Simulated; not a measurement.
# Charge state 0 of Cs_i (4-fold void) in CsBr (Pm-3m), part 2 of 2

How does the lattice of CsBr (Pm-3m) respond to Cs_i (4-fold void) at charge 0, and which states lie at the filling edge? The model is a cell of 54 host atoms with 1 Cs put in.

Plane-wave PAW DFT, PBEsol; relaxation and single points of a defect supercell.

So far: Set-up; Relaxing the atoms, PBEsol.

**2. Relaxing the atoms, PBEsol (continued)**

Level of this step: plane-wave PAW DFT, PBEsol; relaxation of all atoms of a defect supercell; PAW set soft_1.

Relaxation path:

```tsv
step	energy less that of the first step (eV)	largest force component (eV/Å)
1	0.0000	12.2545
2	-5.8963	6.2712
3	-9.5632	3.4865
4	-11.4802	1.3300
5	-12.3241	0.5493
6	-12.5740	0.0653
7	-12.5953	0.0634
8	-12.5991	0.0278
9	-12.6018	0.0097
```

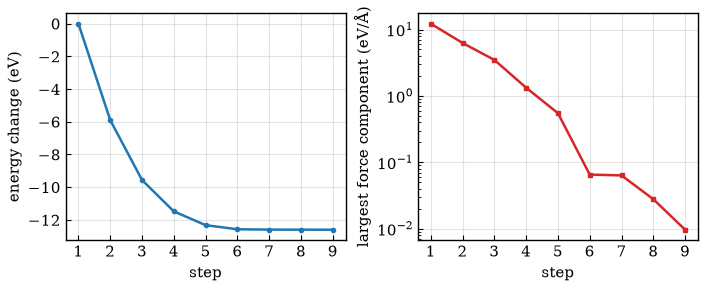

Energy and largest force along the relaxation.

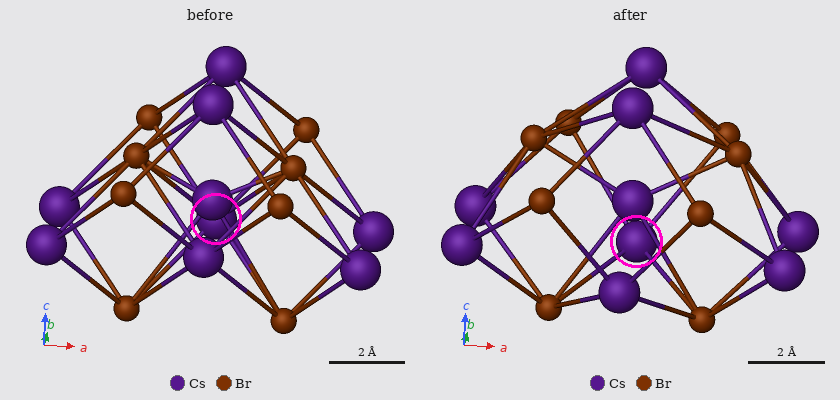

Before and after: the atoms that start within 5 Å of the centre. Cs47, which moves most, is ringed if it is among them.

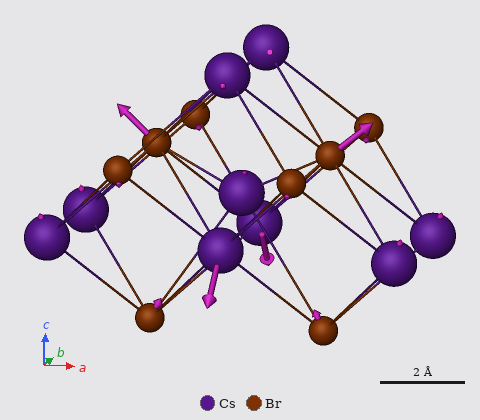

Displacements in the relaxation from the typed sites near the centre, exaggerated, the mean shift taken out; the longest in the cell stands for 0.96 Å.

The atoms that moved most (Å, from the sites as typed, ahead of the random displacement, the mean shift of all atoms taken out):

```tsv
atom	dx	dy	dz	length
Cs47	-0.001	0.675	-0.680	0.958
Cs41	-0.004	-0.675	-0.665	0.948
Br42	0.589	0.012	0.508	0.778
Br24	-0.581	-0.012	0.506	0.770
Br46	0.179	0.164	-0.194	0.311
Br28	-0.179	0.163	-0.194	0.310
Br34	-0.178	-0.162	-0.193	0.308
Br52	0.172	-0.160	-0.192	0.303
```

The largest force component ends at 0.0097 eV/Å, within the tolerance of 0.02 eV/Å. The energy fell by 12.60 eV, counted from the randomly displaced start.

Neighbours of Cs55 at the end:

```tsv
atom	distance (Å)
Br42	3.090
Br24	3.093
Cs47	3.327
Cs41	3.331
Br40	3.682
Br22	3.685
Cs43	3.776
Cs37	3.784
```

**3. Single point**

The relaxed structure is kept and the sampling changed to a 2×2×2 shifted mesh. This run also reports how far each state near the gap is spread, and the spin density at the nuclei.

The sampling is now a 2×2×2 shifted mesh.

File q0_M1.point/input.yaml:

```yaml
crystal:
  checkpoint: "../q0_M1.relax.run"
  host: checkpoint
basis:
  ecutwfc: 420
  xc_grid: 2
hamiltonian:
  xc: pbesol
  pseudopotentials: { kind: paw, paw: { folder: soft_1 }, xc_functional: pbe }
kpoints:
  mp_grid: { grid: [2, 2, 2], shift: [0.5, 0.5, 0.5] }
magnetization:
  spin_polarized: true
  initial_magnetization: 1
  spin_locking: { lock_magnetization: hard }
scf:
  occupations: { method: fermi_dirac, width: 0.01 }
  max_iter: 100
output:
  forces: true
  eigenvalues: true
  charged_corrections:
    epsilon: 2.98
    static_epsilon: 12.13
    defect_position: [0.666667, 0.166667, 0.75]
  eigenstates: { localisation: true }
  populations: true
  efg: {}
checkpoint:
  read: "../q0_M1.relax.run"
  write: "../q0_M1.point.run"
  compress: false
  write_wavefunctions: false
  write_every: 100000
```

On the command line:

```bash
$ dft run input.yaml --threads 4 --pin off --max-ram 15073MiB --backend cpu --events-out ev --progress --plain --runs-dir out
```

Numbers of over 12 decimals in the logs are rounded to 6 here.

The log of the run:

```text
[...]
crystal.checkpoint: the structure is that of <dir>, a `relax` run, at its step 9: its result, under pbesol at a charge of 0 e; 55 atoms read, 0 with a starting moment; crystal.structure_sha256 for this input is
Cs: output.efg is read without spin–orbit coupling, which moves field gradients at and beside such atoms by some per cent and up to a factor of two; PAW files take it under magnetization.noncollinear and magnetization.spin_orbit
[...]
Crystal: 55 atoms, lattice volume = 2061.928 Å³
Basis set: ecut = 420 eV, 40339 PW (Γ), exchange–correlation on 180×180×180 points (8 copies of the dense FFT grid, shifted against one another)
Bands: 276, of which v1, the nominal top of the filled ones, is band 221 counted from 1 (220 counted from 0)
Symmetry: 1 space group operations
[...]
k-points: 4 of 8 (time reversal used)
[...]
Stability of the state it starts from, as read at its close in the collinear treatment: not read negative (Ritz values of 1 − χ₀K, real part plus size of imaginary part, from 1.0 to 1.6, by its mixing steps under no symmetry); [...]
Starting moments: Σ|m| = 1 μB on 55 of 55 sites; this step starts from the density that it was given
[...]
iter 1 solved again at ethr=2.99e-7 eV; its pass at ethr=3.10e-3 eV (dr2=1.32e-3 eV) is discarded
[...]
SCF iter   6: F=-230383.782034 eV  HF=-230383.782034 eV  |F-HF|=1.16e-10  |Δ(HF+E_count)|=   1.28e-8  Δρ=1.08e-7 (↑1.08e-7 ↓9.58e-8)  dr2=1.98e-9  dr2_m=2.42e-11  M=1.000 μB ∫|m|=1.057 μB  ethr=3.89e-12  ⟨swp⟩=3.8  Hψ=5540  notcnv=0
SCF 1 converged in 6 iterations: F = -230383.782034 eV  dr2 = 1.98e-9
[...]
SCF converged after 6 iterations
[...]
Magnetization: 1.0000 μB (221.0000 up, 220.0000 down)
Absolute magnetization: 1.0590 μB (∫|ρ↑−ρ↓|, with the PAW one-centre terms)
[...]
Per-site moments (μB) at R_I (Å): [(0.000751705, 1.366092), (0.00058726, 1.496622), (0.000706412, 1.462597), [... 52 left out ...]
Free energy (F): -230383.782034 eV
[...]
Internal energy: -230383.782034 eV  (E = F + TS)
E sigma→0 (E₀):  -230383.782034 eV
Entropy (-TS):   -0.000000 eV (-0.000 meV/atom)
Fermi energy:    8.277509 (↑ 8.297470, ↓ 6.138165) eV
[...]
--- Forces (eV/Å), atoms counted from 1 ---
  atom   1  Cs    -0.00124134     0.00014679    -0.00035644
  atom   2  Br     0.00022193    -0.00070169    -0.00089456
  [... 19 atoms left out ...]
  atom  22  Br    -0.00174878     0.00283875     0.00125182
  [... 1 atom left out ...]
  atom  24  Br    -0.00218111     0.00524228     0.00049553
  [... 12 atoms left out ...]
  atom  37  Cs     0.00035995     0.00440855     0.00093627
  [... 2 atoms left out ...]
  atom  40  Br    -0.00334187    -0.00203645     0.00342814
  atom  41  Cs    -0.00230298    -0.00313973    -0.00630202
  atom  42  Br     0.00162746    -0.00860413     0.00207064
  atom  43  Cs     0.00137349     0.00412247    -0.00289177
  [... 3 atoms left out ...]
  atom  47  Cs     0.00288713     0.00402801     0.00088409
  atom  48  Br    -0.00106573     0.00172691    -0.00173954
  [... 6 atoms left out ...]
  atom  55  Cs    -0.00249335    -0.00226011     0.01041969
  max |Σ_I F_I| component: 5.50e-6 eV/Å
--- PAW observables at the nuclei: V_zz in 10²¹ V/m², potentials from the cell's mean, atoms counted from 1 ---
  [... 42 lines on atoms farther from the defect left out ...]
  atom  22  Br V_zz =    -1.632601   η = 0.1748   by run symmetry: allowed
            electrostatic potential = -4908.236013 V   contact ρ = 300927.708017 e/Å³   contact ρ_s (e/Å³): all electrons +0.068043, valence +0.068780
  [... 2 lines on atoms farther from the defect left out ...]
  atom  24  Br V_zz =    -5.197736   η = 0.0059   by run symmetry: allowed
[...]
atom  37  Cs V_zz =    +4.699523   η = 0.2242   by run symmetry: allowed
[...]
atom  40  Br V_zz =    -1.647059   η = 0.1678   by run symmetry: allowed
[...]
atom  41  Cs V_zz =    +5.012742   η = 0.7250   by run symmetry: allowed
[...]
atom  42  Br V_zz =    -5.222363   η = 0.0086   by run symmetry: allowed
[...]
atom  43  Cs V_zz =    +4.755203   η = 0.2254   by run symmetry: allowed
[...]
atom  47  Cs V_zz =    +4.962285   η = 0.7857   by run symmetry: allowed
[...]
atom  48  Br V_zz =    +1.569396   η = 0.3768   by run symmetry: allowed
[...]
atom  55  Cs V_zz =   -16.643436   η = 0.6984   by run symmetry: allowed
[...]
--- Band table (eV; the first three rows and the last of 8) ---
[...]
[... further k-points left out ...]
--- Löwdin populations: 55 sites ---
  site symbol       q [e]    m [muB]
     0     Cs      8.2473     0.0030
     1     Br      7.6648     0.0005
  [... 19 atoms left out ...]
    21     Br      7.6608     0.0035
  [... 1 atom left out ...]
    23     Br      7.6683     0.0037
  [... 12 atoms left out ...]
    36     Cs      8.2443     0.0201
  [... 2 atoms left out ...]
    39     Br      7.6608     0.0036
    40     Cs      8.2430     0.0373
    41     Br      7.6683     0.0037
    42     Cs      8.2440     0.0197
  [... 3 atoms left out ...]
    46     Cs      8.2424     0.0368
    47     Br      7.6581     0.0025
  [... 6 atoms left out ...]
    54     Cs      8.2691     0.0988
  spilling = 0.007166 (of n_electrons = 441.000000)
```

It took 5.8 min on 4 threads of Arm Neoverse V2, shared host; peak memory 10 GiB; 22 min of CPU time.

In the SCF lines HF is the Harris–Foulkes energy and dr2 the Hartree energy of the density residual, in eV; the loop may stop once dr2 is under the threshold and the program's other checks hold. Hψ counts applications of the Hamiltonian.

Under PBEsol at a 2×2×2 shifted mesh the largest force component on this structure is 0.01 eV/Å.

From eigenstates.tsv, first k-point; energies on the run's zero. The participation number counts the atoms that a state is spread over, of 55; bands count from 0.

```tsv
spin	band	energy (eV)	occupation	participation	largest share on	share
down	214	3.406	1.00	11.2	Br6	0.23
down	215	3.417	1.00	16.2	Br20	0.13
down	216	3.425	1.00	13.6	Br6	0.20
down	217	3.439	1.00	14.4	Br6	0.20
down	218	3.504	1.00	8.2	Br42	0.21
down	219	3.848	1.00	3.0	Br6	0.50
down	220	8.428	0.00	48.1	Cs55	0.05
down	221	8.521	0.00	36.6	Cs55	0.07
down	222	8.576	0.00	41.4	Cs53	0.05
down	223	8.699	0.00	41.0	Cs55	0.06
down	224	8.811	0.00	19.0	Cs55	0.16
up	215	3.414	1.00	16.0	Br20	0.14
up	216	3.424	1.00	12.5	Br6	0.22
up	217	3.437	1.00	13.1	Br6	0.22
up	218	3.502	1.00	8.2	Br42	0.21
up	219	3.845	1.00	3.0	Br6	0.50
up	220	8.126	1.00	12.0	Cs55	0.22
up	221	8.469	0.00	41.0	Cs37	0.06
up	222	8.514	0.00	42.7	Cs41	0.05
up	223	8.624	0.00	23.1	Cs55	0.14
up	224	8.649	0.00	15.5	Cs55	0.20
up	225	8.680	0.00	31.8	Cs55	0.09
```

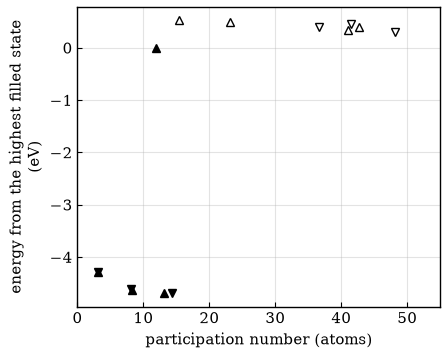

States next to the filling edge at the first k-point: energy against spread. Filled marks are occupied, open marks empty; triangles up and down are the spins.

Under PBEsol at the first k-point of a 2×2×2 shifted mesh, the highest filled state is spin up, spread over 12 of 55 atoms, and the lowest empty one, 0.30 eV above it, is spin down, spread over 48 of 55 atoms.

Valence electrons by atom (Löwdin), nearest atoms first, with the excess over far atoms of the same element, which can also hold differences between inequivalent host sites (the log counts sites from 0):

```tsv
atom	distance from the centre (Å)	electrons	excess
Cs55	0.07	8.269	0.021
Br42	3.13	7.668	0.003
Br24	3.13	7.668	0.003
Cs41	3.29	8.243	-0.005
Cs47	3.29	8.242	-0.005
Br40	3.62	7.661	-0.005
Br22	3.62	7.661	-0.005
Cs43	3.84	8.244	-0.004
```

The largest moments in the atoms' spheres: Cs55 0.05, Cs41 0.03, Cs47 0.03, Cs37 0.03, Cs43 0.03, Cs45 0.01 μB.

Contact couplings A = (2/3) μ0 ge μB gN μN ρs / (2S h), for each element's most abundant magnetic isotope:

```tsv
atom	isotope	distance from the centre (Å)	contact spin density (e/Å³)	A (MHz)
Cs55	133Cs	0.07	5.84	510.8
Cs41	133Cs	3.29	3.19	279.4
Cs47	133Cs	3.29	3.15	275.4
Br30	79Br	4.85	0.653	108.8
Br54	79Br	4.86	0.650	108.2
Br48	79Br	4.85	0.642	106.9
Br36	79Br	4.86	0.623	103.7
Cs45	133Cs	5.89	1.11	97.1
Cs39	133Cs	5.88	1.09	95.4
Cs37	133Cs	3.84	0.890	77.9
```

**4. What came out**

```
charge                                                                 : 0
total moment                                                           : 1.00 μB, locked in the input
energy gained in the first finished relaxation of this state as set up : 12.60 eV, from the start as set up
largest displacement from the places given at the start                : 0.96 Å
neighbours of Cs55                                                     : Br 3.09, Br 3.09, Cs 3.33, Cs 3.33, Br 3.68, Br 3.68 Å
highest filled state at the first k-point                              : spin up, spread over 12 of 55 atoms
lowest empty state at the first k-point                                : 0.30 eV above it, spin down, spread over 48 of 55 atoms
```

At charge 0 the cell relaxes by 12.60 eV from its start (a figure that depends in part on that start) in its first finished relaxation; after the last one (PBEsol) atoms stand up to 0.96 Å from the places given at the start; at the first k-point the highest filled state is spread over 12 of 55 atoms and the lowest empty one lies 0.30 eV above it. The energy fell by 12.602 eV from the randomly displaced start; against the sites as typed, Cs47 ends farthest off, by 0.96 Å, once the mean shift is taken out. Under PBEsol the spin or a carrier reads as spread out; as far as it is, those hyperfine couplings shrink as the cell grows and aren't those of a centre alone. Keep in mind: PBEsol makes the gap too small and tends to spread out bound carriers; spin–orbit coupling, which can matter with heavy atoms, is left out.

[Logs are printed without paths, hosts, clocks, repeated set-up lines and the standing remarks that a program may print on its own settings, such as how far it seeks lower states.]

[Hosts, paths, dates, database ids (printed as entryN), source tags and the programs' standing remarks are cut or masked in the printed files.]

[A defect's name tells the site on which it was built; relaxed atoms can leave that site.]

[For some hosts the program warned that the k-mesh of the response run may be too coarse for force constants and the static dielectric constant; such warnings are not shown here.]
